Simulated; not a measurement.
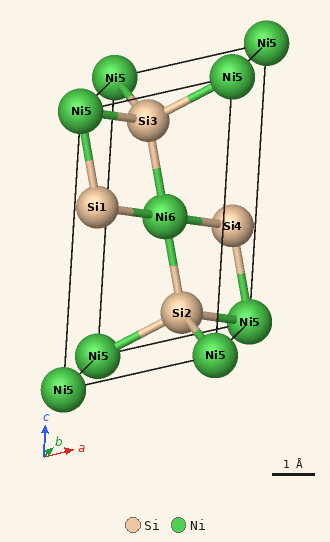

The input geometry of run 1 (ball-and-stick view of the cell of the calculation, seen slightly off an axis; atoms are numbered from 1 in the order of the input). An atom can appear more than once, as a periodic image. Near neighbours in the periodic cell (some may lie outside the picture): Si has 4 Ni at 2.36 Å; Ni has 8 Si at 2.36 Å.

# Two runs on NiSi₂

System: NiSi₂ (Fm-3m, 6 atoms in the cell).
Method of run 1: DFT, PBE, plane waves, PAW, no spin polarisation.

The structure derives from an entry of the Crystallography Open Database. Text and figures count atoms from 1; the logs count them from 0 in places.

Input, run 1:
```yaml
crystal:
  lattice:
    - [0.0, -2.7234129139, -2.7234129139]
    - [-2.7234129139, 0.0, -2.7234129139]
    - [2.7234129139, 2.7234129139, -5.4468258278]
  atoms:
    - { symbol: Si, position: [0.125, 0.125, 0.625] }
    - { symbol: Si, position: [0.625, 0.625, 0.125] }
    - { symbol: Si, position: [0.375, 0.375, 0.875] }
    - { symbol: Si, position: [0.875, 0.875, 0.375] }
    - { symbol: Ni, position: [0.0, 0.0, 0.0] }
    - { symbol: Ni, position: [0.5, 0.5, 0.5] }
basis:
  ecutwfc: 420
kpoints:
  mp_grid: { grid: [12, 12, 10] }
hamiltonian:
  xc: pbe
scf:
  occupations: { method: gaussian, width: 0.15 }
  convergence: { dr2_threshold: 1.0e-09 }
output:
  forces: true
  eigenvalues: true
  stress: true
```

Command:
```bash
dft run input.yaml --threads 2 --pin off --max-ram 5120MiB --backend cpu --events-out ev --progress --plain --runs-dir out
```

Hardware: 2 threads of Arm Neoverse V2, 24 GiB of memory available, shared host.

Output, shortened to warnings, some set-up lines, iterations and results (run 1):
```
Warning: crystal.symmetry: narrowed to the stabiliser of the k-point mesh — unitary ops 24 → 8; excluded 16 operations that carry a point of the 12×12×10 mesh (shift [0, 0, 0]) off the mesh (the run samples exactly the mesh kpoints.mp_grid names, as under crystal.symmetry.detect: false, and its converged state has the mesh's symmetry, not the crystal's; ε∞, the Born charges and the force …
Warning: output.stress: scf.convergence.dr2_threshold = 1e-9 eV is looser than the 6e-10 eV advised for a printed stress (1e-10 eV for each atom of the cell: 6). What an SCF threshold leaves in a stress goes as its square root, and in the free energy as the threshold itself, and one threshold admits the most on a small cell: of the crystals measured, under no hybrid functional and no lock of the …
Basis set: ecut = 420 eV, 1545 PW (Γ), exchange–correlation on 54×54×90 points (8 copies of the dense FFT grid, shifted against one another)
Symmetry: 8 space group operations
k-points: 398 of 1440
Initial density: superposition of atomic densities (neutral atoms: chi_scale 0, normalization atom), corrected by the library's trained network
[...]
SCF iter   1: F=—  HF=-14224.820518 eV  |F-HF|=—  |Δ(HF+E_count)|=         —  Δρ=1.01e-2  dr2=5.90e-2  ethr=1.77e-3  ⟨swp⟩=5.8  Hψ=55107  notcnv=0
SCF iter   2: F=—  HF=-14224.815133 eV  |F-HF|=—  |Δ(HF+E_count)|=   5.38e-3  Δρ=3.46e-3  dr2=8.64e-3  ethr=1.14e-4  ⟨swp⟩=1.0  Hψ=15931  notcnv=0  defer=4
SCF iter   3: F=—  HF=-14224.814246 eV  |F-HF|=—  |Δ(HF+E_count)|=   8.88e-4  Δρ=6.13e-4  dr2=3.91e-4  ethr=1.66e-5  ⟨swp⟩=1.1  Hψ=12638  notcnv=0  defer=5
SCF iter   4: F=—  HF=-14224.814301 eV  |F-HF|=—  |Δ(HF+E_count)|=   5.53e-5  Δρ=2.49e-4  dr2=4.79e-5  ethr=7.53e-7  ⟨swp⟩=2.1  Hψ=19749  notcnv=0  defer=5
SCF iter   5: F=—  HF=-14224.814329 eV  |F-HF|=—  |Δ(HF+E_count)|=   2.85e-5  Δρ=7.28e-5  dr2=7.34e-6  ethr=9.21e-8  ⟨swp⟩=2.1  Hψ=16896  notcnv=0  defer=5
SCF iter   6: F=—  HF=-14224.814332 eV  |F-HF|=—  |Δ(HF+E_count)|=   2.55e-6  Δρ=3.84e-5  dr2=8.59e-7  ethr=1.41e-8  ⟨swp⟩=2.1  Hψ=19736  notcnv=0  defer=5
SCF iter   7: F=—  HF=-14224.814333 eV  |F-HF|=—  |Δ(HF+E_count)|=   1.24e-6  Δρ=1.54e-5  dr2=1.98e-7  ethr=1.65e-9  ⟨swp⟩=2.0  Hψ=19607  notcnv=0  defer=5
SCF iter   8: F=—  HF=-14224.814333 eV  |F-HF|=—  |Δ(HF+E_count)|=   1.60e-8  Δρ=1.95e-6  dr2=3.69e-9  ethr=3.81e-10  ⟨swp⟩=1.5  Hψ=14573  notcnv=0  defer=5
SCF iter   9: F=-14224.814333 eV  HF=-14224.814333 eV  |F-HF|=1.02e-10  |Δ(HF+E_count)|=  1.82e-10  Δρ=4.58e-7  dr2=1.09e-10  ethr=1.92e-12  ⟨swp⟩=8.6  Hψ=55841  notcnv=0
SCF 1 converged in 9 iterations: F = -14224.814333 eV  dr2 = 1.09e-10
SCF converged after 9 iterations
Free energy (F): -14224.814333 eV
Harris-Foulkes:  -14224.814333 eV  (|F-HF|=1.02e-10)
Internal energy: -14224.793025 eV  (E = F + TS)
E sigma→0 (E₀):  -14224.803679 eV
Entropy (-TS):   -0.021308 eV (-3.551 meV/atom)
Fermi energy:    12.872749 eV
--- Per-component energies (eV) ---
  E_band       = -703.087552
  E_kinetic    = 738.340632
  E_local      = -9871.020034  (includes V_loc(G=0)·N_el)
  E_nonlocal   = 1359.300378
  E_hartree    = 4266.892355
  E_xc         = -397.561211
  E_vxc        = -415.655066  (∫ρ·V_xc dr)
  E_paw        = -5302.942779  (= ΣΔE_a)
  E_vpaw       = -1047.840611  (= ΣTr[D̂ρ^β])
  E_aug_tail   = 0.001153  (compensation charges beyond the density's cutoff)
  E_ewald      = -5017.803520
  E_smearing   = -0.021308  (= −TS)
  E_closure    = 0.000000  (closes the sum)
  Σ components = -14224.814333   (vs F -14224.814333, Δ=0.00e0)
--- Forces (eV/Å), atoms counted from 1 ---
  atom   1  Si    -0.00619999    -0.00619999     0.00458742
  atom   2  Si    -0.00619999    -0.00619999     0.00458742
  atom   3  Si     0.00619999     0.00619999    -0.00458742
  atom   4  Si     0.00619999     0.00619999    -0.00458742
  atom   5  Ni     0.00000000    -0.00000000     0.00000000
  atom   6  Ni     0.00000000     0.00000000     0.00000000
  max |Σ_I F_I| component: 4.16e-17 eV/Å
--- Stress (GPa, compression-positive) ---
       -0.121234      -0.023533       0.011914
       -0.023533      -0.121234       0.011914
        0.011914       0.011914      -0.125070
  P = ⅓ Tr σ = -0.1225 GPa (-1.225 kbar)
```

For run 2 the input was changed thus:
```diff
-  convergence: { dr2_threshold: 1.0e-09 }
```

Predict how the results change.

Both reach the same energy, so the change doesn't alter the result. The SCF takes 8 iterations against 9.

Output, shortened to warnings, some set-up lines, iterations and results (run 2):
```
Warning: crystal.symmetry: narrowed to the stabiliser of the k-point mesh — unitary ops 24 → 8; excluded 16 operations that carry a point of the 12×12×10 mesh (shift [0, 0, 0]) off the mesh (the run samples exactly the mesh kpoints.mp_grid names, as under crystal.symmetry.detect: false, and its converged state has the mesh's symmetry, not the crystal's; ε∞, the Born charges and the force …
Basis set: ecut = 420 eV, 1545 PW (Γ), exchange–correlation on 54×54×90 points (8 copies of the dense FFT grid, shifted against one another)
Symmetry: 8 space group operations
k-points: 398 of 1440
Initial density: superposition of atomic densities (neutral atoms: chi_scale 0, normalization atom), corrected by the library's trained network
[...]
SCF iter   1: F=—  HF=-14224.820518 eV  |F-HF|=—  |Δ(HF+E_count)|=         —  Δρ=1.01e-2  dr2=5.90e-2  ethr=1.77e-3  ⟨swp⟩=5.8  Hψ=55107  notcnv=0
SCF iter   2: F=—  HF=-14224.815133 eV  |F-HF|=—  |Δ(HF+E_count)|=   5.38e-3  Δρ=3.46e-3  dr2=8.64e-3  ethr=1.14e-4  ⟨swp⟩=1.0  Hψ=15931  notcnv=0  defer=4
SCF iter   3: F=—  HF=-14224.814246 eV  |F-HF|=—  |Δ(HF+E_count)|=   8.88e-4  Δρ=6.13e-4  dr2=3.91e-4  ethr=1.66e-5  ⟨swp⟩=1.1  Hψ=12638  notcnv=0  defer=5
SCF iter   4: F=—  HF=-14224.814301 eV  |F-HF|=—  |Δ(HF+E_count)|=   5.53e-5  Δρ=2.49e-4  dr2=4.79e-5  ethr=7.53e-7  ⟨swp⟩=2.1  Hψ=19749  notcnv=0  defer=5
SCF iter   5: F=—  HF=-14224.814328 eV  |F-HF|=—  |Δ(HF+E_count)|=   2.75e-5  Δρ=7.28e-5  dr2=7.33e-6  ethr=9.21e-8  ⟨swp⟩=2.1  Hψ=16830  notcnv=0  defer=5
SCF iter   6: F=—  HF=-14224.814333 eV  |F-HF|=—  |Δ(HF+E_count)|=   4.53e-6  Δρ=3.85e-5  dr2=8.61e-7  ethr=1.41e-8  ⟨swp⟩=2.1  Hψ=19804  notcnv=0  defer=5
SCF iter   7: F=—  HF=-14224.814333 eV  |F-HF|=—  |Δ(HF+E_count)|=   3.03e-7  Δρ=1.55e-5  dr2=1.99e-7  ethr=1.65e-9  ⟨swp⟩=2.0  Hψ=19607  notcnv=0  defer=5
SCF iter   8: F=-14224.814333 eV  HF=-14224.814333 eV  |F-HF|=2.03e-9  |Δ(HF+E_count)|=   1.59e-8  Δρ=1.79e-6  dr2=3.03e-9  ethr=1.92e-10  ⟨swp⟩=7.8  Hψ=51868  notcnv=0
SCF 1 converged in 8 iterations: F = -14224.814333 eV  dr2 = 3.03e-9
SCF converged after 8 iterations
Free energy (F): -14224.814333 eV
Harris-Foulkes:  -14224.814333 eV  (|F-HF|=2.03e-9)
Internal energy: -14224.793025 eV  (E = F + TS)
E sigma→0 (E₀):  -14224.803679 eV
Entropy (-TS):   -0.021308 eV (-3.551 meV/atom)
Fermi energy:    12.872738 eV
--- Per-component energies (eV) ---
  E_band       = -703.088469
  E_kinetic    = 738.340684
  E_local      = -9871.026976  (includes V_loc(G=0)·N_el)
  E_nonlocal   = 1359.301979
  E_hartree    = 4266.898374
  E_xc         = -397.561055
  E_vxc        = -415.654869  (∫ρ·V_xc dr)
  E_paw        = -5302.943663  (= ΣΔE_a)
  E_vpaw       = -1047.840618  (= ΣTr[D̂ρ^β])
  E_aug_tail   = 0.001153  (compensation charges beyond the density's cutoff)
  E_ewald      = -5017.803520
  E_smearing   = -0.021308  (= −TS)
  E_closure    = -0.000000  (closes the sum)
  Σ components = -14224.814333   (vs F -14224.814333, Δ=0.00e0)
--- Forces (eV/Å), atoms counted from 1 ---
  atom   1  Si    -0.00619889    -0.00619889     0.00458655
  atom   2  Si    -0.00619889    -0.00619889     0.00458655
  atom   3  Si     0.00619889     0.00619889    -0.00458655
  atom   4  Si     0.00619889     0.00619889    -0.00458655
  atom   5  Ni     0.00000000     0.00000000     0.00000000
  atom   6  Ni     0.00000000     0.00000000    -0.00000000
  max |Σ_I F_I| component: 3.16e-29 eV/Å
--- Stress (GPa, compression-positive) ---
       -0.121074      -0.023535       0.011918
       -0.023535      -0.121074       0.011918
        0.011918       0.011918      -0.124915
  P = ⅓ Tr σ = -0.1224 GPa (-1.224 kbar)
```

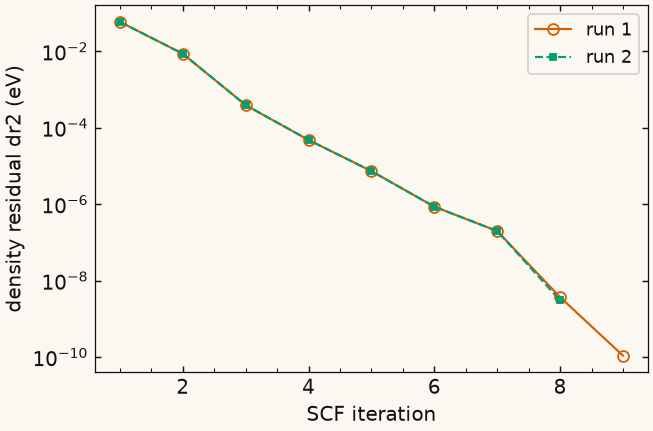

Convergence of the two runs: density residual dr2 against the SCF iteration. Run 1 takes 9 iterations in all, and run 2 takes 8.

The two runs side by side:

```csv
quantity,run 1,run 2
outcome,converged,converged
free energy per atom (eV),−2370.8024,−2370.8024
"energy per atom, smearing taken to zero (eV)",−2370.8006,−2370.8006
gap on the mesh (eV),0.00,0.00
pressure (GPa),−0.12,−0.12
largest force (eV/Å),0.010,0.010
SCF iterations,9,8
irreducible k-points,398,398
plane waves at Γ,1545,1545
wall time (shared host),27 s,29 s
```

For both runs: The run has no spin polarisation, so a magnetic state may lie lower. For run 1: Warnings: the SCF threshold is looser than advised for the printed stress; the k-point mesh lowers the symmetry that the run can use. For run 2: Warnings: the k-point mesh lowers the symmetry that the run can use.
